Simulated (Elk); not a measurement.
## Collinear magnetic orders of CrSe2 with Elk

A self-consistent run ends on one state, which hangs on the start. Several orders of CrSe2 are started in Elk and their energies compared.

Main program and level: Elk 11.2.3 (patched build); PBEsol with U = 4.40 eV, J = 0.90 eV on Cr d; all-electron APW+lo, Dirac cores, scalar-relativistic bands.

## 1. Starting point

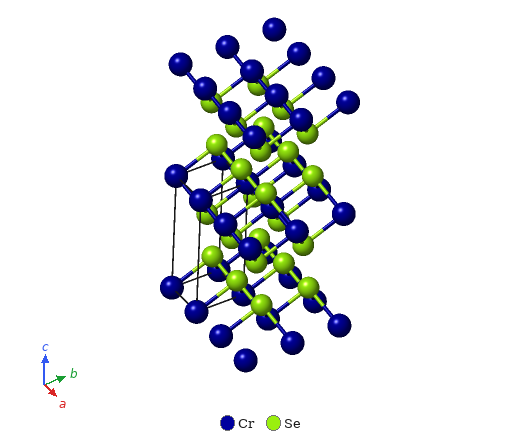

Start, viewed slightly off an axis; chromium blue, selenium green. 3×2×2 cells are drawn. Bonds to atoms that aren't drawn are left out. Some periodic images of atoms are drawn too.

Coordinates:

```cif
data_structure
_symmetry_space_group_name_H-M 'P 1'
_symmetry_Int_Tables_number 1
_cell_length_a 3.5281
_cell_length_b 3.5281
_cell_length_c 5.7730
_cell_angle_alpha 90.000
_cell_angle_beta 90.000
_cell_angle_gamma 120.000
_cell_volume 62.23
loop_
_atom_site_label
_atom_site_type_symbol
_atom_site_fract_x
_atom_site_fract_y
_atom_site_fract_z
_atom_site_occupancy
Cr1 Cr 0.00000 0.00000 0.00000 1
Se2 Se 0.66667 0.33333 0.75285 1
Se3 Se 0.33333 0.66667 0.24715 1
```

The cell comes from a database of computed structures and need not be the stable phase.

## 2. Start 1: ferro +

The parallel start comes first: it fits the smallest cell, keeps the most symmetry and shows whether parallel moments form. A Hubbard term is added for the open shell, at a value in common use.

Moments are seeded by fields in the spheres (the last three columns under atoms), set against the wanted direction and reduced each loop.

elk.in

```
tasks
  0
  33
  73

xctype
  22

rgkmax
  7.0

nempty
  8

swidth
  0.003

reducebf
  0.6

epsengy
  1e-05

maxscl
  100

lmaxi
  2

spinpol
  .true.

sppath
  './'

avec
  6.66707811846 0.00000000000 0.00000000000
  -3.33353905923 5.77385901953 0.00000000000
  0.00000000000 0.00000000000 10.90943968080

atoms
  2
  'Cr.in'
  1
  0.0000000000 0.0000000000 0.0000000000   0.000000 0.000000 -0.300000
  'Se.in'
  2
  0.6666666700 0.3333333300 0.7528510100   0.000000 0.000000 0.000000
  0.3333333300 0.6666666700 0.2471489900   0.000000 0.000000 0.000000

ngridk
  6 6 6

dft+u
  1 1
  1 2 0.161697 0.033074

plot3d
  0 0 0
  1 0 0
  0 1 0
  0 0 1
  18 18 29
```

Command:

```
$ OMP_NUM_THREADS=4 elk
```

Numbers of over 12 decimals in the logs are rounded to 6 here.

The program printed:

```text
Warning(init1): few empty states an atom for a second variation :    8.000000000
 they are its basis, with spin, DFT+U, afieldc (12 by default), in Hartree-Fock and RDMFT; 30 and more for pressures
Warning(gndstate): forces or DFT+U at lmaxo under 8 : 6
  [figures from our tests cut]: type lmaxo 8 and lmaxapw 10

--- INFO.OUT ---
┌─────────────────────────┐
│ Elk code version 11.2.3 │
└─────────────────────────┘

All units are atomic (Hartree, Bohr, etc.)

┌─────────────────────────────────────────────────┐
│ Ground-state run starting from atomic densities │
└─────────────────────────────────────────────────┘

Lattice vectors :
   6.667078118       0.000000000       0.000000000
  -3.333539059       5.773859020       0.000000000
   0.000000000       0.000000000       10.90943968

Reciprocal lattice vectors :
  0.9424196320      0.5441062283      -0.000000000
   0.000000000       1.088212457       0.000000000
   0.000000000      -0.000000000      0.5759402399

Unit cell volume      :    419.9563618
Brillouin zone volume :   0.5906571158

Muffin-tin inner radius fraction :   0.1000000000E-01

Nuclei treated as point charges

Species : 1 (Cr)
 parameters loaded from : Cr.in
 name : chromium
 nuclear charge    :   -24.00000000
 electronic charge :    24.00000000
 atomic mass :    94783.09202
 muffin-tin radius :    2.324810923
 number of radial points in muffin-tin :    993
 inner part over the whole radius :   0.9951229075E-02
 number on inner part of muffin-tin    :    699
 approximate nuclear radius :   0.6987106690E-04
 number of mesh points to nuclear radius :    329
 atomic positions (lattice), magnetic fields (Cartesian) :
  1 :   0.00000000  0.00000000  0.00000000    0.00000000  0.00000000 -0.30000000

Species : 2 (Se)
 parameters loaded from : Se.in
 name : selenium
 nuclear charge    :   -34.00000000
 electronic charge :    34.00000000
 atomic mass :    143935.2749
 muffin-tin radius :    2.324810923
 number of radial points in muffin-tin :    993
 inner part over the whole radius :   0.9911049340E-02
 number on inner part of muffin-tin    :    702
 approximate nuclear radius :   0.7785908700E-04
 number of mesh points to nuclear radius :    343
 atomic positions (lattice), magnetic fields (Cartesian) :
  1 :  -0.33333333  0.33333333 -0.24714899    0.00000000  0.00000000  0.00000000
  2 :   0.33333333 -0.33333333  0.24714899    0.00000000  0.00000000  0.00000000

Total number of atoms per unit cell :    3
Total muffin-tin volume :    157.8965993
 ratio of muffin-tin to unit cell volume :   0.3759833488

Spin treatment :
 spin-polarised
 global magnetic field (Cartesian) :    0.000000000       0.000000000       0.000000000
 collinear magnetisation in z-direction

Number of Bravais lattice symmetries :   24
Number of crystal symmetries         :   12
Crystal has inversion symmetry
Real symmetric eigensolver will be used

k-point grid :      6     6     6
k-point offset :    0.000000000       0.000000000       0.000000000
k-point set is reduced with full crystal symmetry group
Total number of k-points :       34

Muffin-tin radius times maximum |G+k| :    7.000000000
 using average radius
Maximum |G+k| for APW functions       :    3.010997553
Maximum (1/2)|G+k|²                   :    4.533053132
Maximum |G| for potential and density :    12.00000000
Constant for pseudocharge density :    7
 order of it for each species :   14  14
 order of it for pair densities of each species (exact exchange by exxq0 0: 14) :   10  10
Radial integration step length :    1

G-vector grid sizes :     27    27    42
Number of G-vectors :    12287

Maximum angular momentum used for
 APW functions            :    8
 outer part of muffin-tin :    6
 inner part of muffin-tin :    2

Total nuclear charge    :   -92.00000000
Total core charge       :    46.00000000
Total valence charge    :    46.00000000
Total excess charge     :    0.000000000
Total electronic charge :    92.00000000

Effective Wigner radius, rₛ :    1.029064452

Number of empty states         :     24
Total number of valence states :     96
Total number of core states    :     46

Third-order local-orbitals added for an l without core states : T
Total number of local-orbitals :     63

Exchange-correlation functional :     22     0     0
 PBEsol, Phys. Rev. Lett. 100, 136406 (2008)
 gradient requirement :    1
 generalised gradient approximation (GGA)

DFT+U calculation
 fully localised limit (FLL)
 see Phys. Rev. B 52, R5467 (1995)
 species : 1 (Cr), l = 2, U =   0.16169700, J =   0.03307400

Smearing type :    3
 Fermi-Dirac
Smearing width :   0.3000000000E-02
Effective electronic temperature (K) :    947.3250744

Mixing type :    3
 Broyden mixing, J. Phys. A: Math. Gen. 17, L317 (1984)

Kohn-Sham potential initialised from atomic data

┌──────────────────────────────┐
│ Self-consistent loop started │
└──────────────────────────────┘

┌─────────────────┐
│ Loop number : 1 │
└─────────────────┘

Energies :
 Fermi                       :     0.145768
 sum of occupied eigenvalues :     -3432.3283752274
 electron kinetic            :      6027.3986016111
 core electron kinetic       :      5517.3945114400
 Coulomb                     :     -11714.739569783
 Coulomb potential           :     -9174.7976108340
 nuclear-nuclear             :     -749.65308635128
 electron-nuclear            :     -12771.732271070
 Hartree                     :      1806.6457876377
 Madelung                    :     -7127.3407643665
 xc potential                :     -284.85717798709
 xc effective B-field        :    -0.63139187157458E-01
 external B-field            :      0.000000
 exchange                    :     -214.67613680974
 correlation                 :     -5.040428
 DFT+U                       :     0.71829211156720E-01
 electron entropic           :    -0.30492443314690E-02
 total energy                :     -5906.9887532030
 (external B-field energy excluded from total)

Density of states at Fermi energy :    110.5585797
 (states/Hartree/unit cell)

Estimated indirect band gap :   0.8542772670E-03
 from k-point 30 to k-point 33
Estimated direct band gap   :   0.3259665840E-02
 at k-point 26

Charges :
 core                        :    46.00000000
 valence                     :    46.00000000
 interstitial                :    5.343479950
 muffin-tins (core leakage)
  species : 1 (Cr)
   atom 1                    :    21.25643258     ( -0.2216336217E-06)
  species : 2 (Se)
   atom 1                    :    32.70004373     (  0.9756461419E-04)
   atom 2                    :    32.70004373     (  0.9756461419E-04)
 total in muffin-tins        :    86.65652005
 total calculated charge     :    91.99912895
 total charge                :    92.00000000
 error                       :   0.8710470951E-03

Moments :
 interstitial                :   0.2281011666
 muffin-tins
  species : 1 (Cr)
   atom 1                    :    1.699947033
  species : 2 (Se)
   atom 1                    :  -0.2491818264E-01
   atom 2                    :  -0.2491818264E-01
 total in muffin-tins        :    1.650110667
 total moment                :    1.878211834

┌─────────────────┐
│ Loop number : 2 │
└─────────────────┘

Energies :
 Fermi                       :     0.137296
 sum of occupied eigenvalues :     -3432.3298333551
 electron kinetic            :      6027.7516783446
 core electron kinetic       :      5517.3480784360
 Coulomb                     :     -11714.808244245
 Coulomb potential           :     -9174.8864873153
 nuclear-nuclear             :     -749.65308635128
 electron-nuclear            :     -12771.759840291
 Hartree                     :      1806.6046823966
 Madelung                    :     -7127.3650005877
 xc potential                :     -285.10091562834
 xc effective B-field        :    -0.76746013927020E-01
 external B-field            :      0.000000
 exchange                    :     -214.68292974303
 correlation                 :     -5.038318
 DFT+U                       :     0.78854953099433E-01
 electron entropic           :    -0.22851807936304E-02
 total energy                :     -5906.7012437450
 (external B-field energy excluded from total)

Density of states at Fermi energy :    79.84241881
 (states/Hartree/unit cell)

Estimated indirect band gap :   0.1186928895E-02
 from k-point 17 to k-point 18
Estimated direct band gap   :   0.5577132542E-02
 at k-point 6

Charges :
 core                        :    46.00000000
 valence                     :    46.00000000
 interstitial                :    5.339874321
 muffin-tins (core leakage)
  species : 1 (Cr)
   atom 1                    :    21.16538477     ( -0.2216342541E-06)
  species : 2 (Se)
   atom 1                    :    32.74737045     (  0.9761950436E-04)
   atom 2                    :    32.74737045     (  0.9761950436E-04)
 total in muffin-tins        :    86.66012568
 total calculated charge     :    91.99917044
 total charge                :    92.00000000
 error                       :   0.8295606033E-03

Moments :
 interstitial                :   0.2412386796
 muffin-tins
  species : 1 (Cr)
   atom 1                    :    1.824583796
  species : 2 (Se)
   atom 1                    :  -0.3288097596E-01
   atom 2                    :  -0.3288097596E-01
 total in muffin-tins        :    1.758821844
 total moment                :    2.000060524

RMS change in Kohn-Sham potential (target) :    3.539701385     (  0.1000000000E-05)
Absolute change in total energy (target)   :   0.2875094580     (  0.1000000000E-04)

[... loops 3 to 34 left out ...]

┌──────────────────┐
│ Loop number : 35 │
└──────────────────┘

Energies :
 Fermi                       :     0.178943
 sum of occupied eigenvalues :     -3424.1221289147
 electron kinetic            :      6034.4435629608
 core electron kinetic       :      5517.2542325071
 Coulomb                     :     -11721.076173440
 Coulomb potential           :     -9169.3602806337
 nuclear-nuclear             :     -749.65308635128
 electron-nuclear            :     -12790.047849077
 Hartree                     :      1818.6247619889
 Madelung                    :     -7136.3960331228
 xc potential                :     -289.03137089328
 xc effective B-field        :    -0.174040
 external B-field            :      0.000000
 exchange                    :     -215.47055490080
 correlation                 :     -5.042216
 DFT+U                       :     0.179823
 electron entropic           :    -0.12114496380669E-02
 total energy                :     -5906.9667696560
 (external B-field energy excluded from total)

Density of states at Fermi energy :    41.20817189
 (states/Hartree/unit cell)

Estimated indirect band gap :   0.1730036568E-02
 from k-point 30 to k-point 22
Estimated direct band gap   :   0.5465110184E-02
 at k-point 22

Charges :
 core                        :    46.00000000
 valence                     :    46.00000000
 interstitial                :    4.910392212
 muffin-tins (core leakage)
  species : 1 (Cr)
   atom 1                    :    22.55285999     ( -0.2216370962E-06)
  species : 2 (Se)
   atom 1                    :    32.26837390     (  0.9628782774E-04)
   atom 2                    :    32.26837390     (  0.9628782774E-04)
 total in muffin-tins        :    87.08960779
 total calculated charge     :    91.99910805
 total charge                :    92.00000000
 error                       :   0.8919482955E-03

Moments :
 interstitial                :   0.1244103396
 muffin-tins
  species : 1 (Cr)
   atom 1                    :    2.865201298
  species : 2 (Se)
   atom 1                    :  -0.1556354279
   atom 2                    :  -0.1556354279
 total in muffin-tins        :    2.553930443
 total moment                :    2.678340782

RMS change in Kohn-Sham potential (target) :   0.1111238127E-06 (  0.1000000000E-05)
Absolute change in total energy (target)   :   0.7173287486E-05 (  0.1000000000E-04)

Convergence targets achieved

┌──────────────────┐
│ Loop number : 36 │
└──────────────────┘

Energies :
 Fermi                       :     0.178943
 sum of occupied eigenvalues :     -3424.1221282565
 electron kinetic            :      6034.4435634231
 core electron kinetic       :      5517.2542325136
 Coulomb                     :     -11721.076173151
 Coulomb potential           :     -9169.3602802042
 nuclear-nuclear             :     -749.65308635128
 electron-nuclear            :     -12790.047849010
 Hartree                     :      1818.6247622107
 Madelung                    :     -7136.3960330489
 xc potential                :     -289.03137055760
 xc effective B-field        :    -0.174041
 external B-field            :      0.000000
 exchange                    :     -215.47055514452
 correlation                 :     -5.042216
 DFT+U                       :     0.179823
 electron entropic           :    -0.12114515530460E-02
 total energy                :     -5906.9667691691
 (external B-field energy excluded from total)

Density of states at Fermi energy :    41.20824171
 (states/Hartree/unit cell)

Estimated indirect band gap :   0.1730013886E-02
 from k-point 30 to k-point 22
Estimated direct band gap   :   0.5465244567E-02
 at k-point 22

Charges :
 core                        :    46.00000000
 valence                     :    46.00000000
 interstitial                :    4.910392208
 muffin-tins (core leakage)
  species : 1 (Cr)
   atom 1                    :    22.55286003     ( -0.2216364372E-06)
  species : 2 (Se)
   atom 1                    :    32.26837388     (  0.9628782488E-04)
   atom 2                    :    32.26837388     (  0.9628782488E-04)
 total in muffin-tins        :    87.08960779
 total calculated charge     :    91.99910805
 total charge                :    92.00000000
 error                       :   0.8919481698E-03

Moments :
 interstitial                :   0.1244087670
 muffin-tins
  species : 1 (Cr)
   atom 1                    :    2.865206223
  species : 2 (Se)
   atom 1                    :  -0.1556383407
   atom 2                    :  -0.1556383407
 total in muffin-tins        :    2.553929542
 total moment                :    2.678338309

┌──────────────────────────────┐
│ Self-consistent loop stopped │
└──────────────────────────────┘

Warning : forces or DFT+U at lmaxo under 8 : 6

Wrote STATE.OUT
```

It took 2.3 min on 4 threads of Arm Neoverse V1, shared host; peak memory 0.36 GiB.

Spin moment in the muffin-tin sphere by atom:

```
atom  spin moment in the muffin-tin sphere (μB)
 Cr1                                       2.87
 Se2                                      -0.16
 Se3                                      -0.16
```

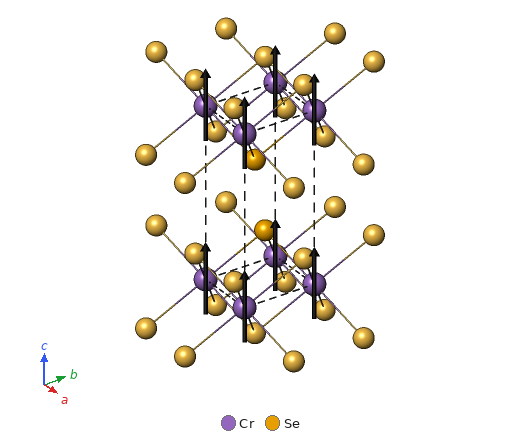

Spin moment in the muffin-tin sphere as arrows, the longest 2.87 μB. Up and down stand for the sign. Arrows give size and sign along the axis of quantisation, drawn up and down the page. Some periodic images of atoms are drawn too.

This step gave:

| Property | Result |
| --- | --- |
| density of states at the Fermi level | 1.514 states/eV/cell |
| moment between the spheres | 0.1244 μB |
| magnetization | 2.678 μB |
| final state | ferromagnetic |

After 36 cycles the largest moment stands at 2.87 μB.

(Continued in part 2 of 2.)

[Logs and program files are shortened in this print: banners, set-up blocks, solver, clock and traceback lines can be left out without a mark of their own.]

[Logs are printed without paths, hosts, clocks, repeated set-up lines and the standing remarks that a program may print on its own settings, such as how far it seeks lower states.]

[Hosts, paths, dates, database ids (printed as entryN), source tags and the programs' standing remarks are cut or masked in the printed files.]

[Where a cell is said to come from a database of computed structures, the database is the Materials Project.]
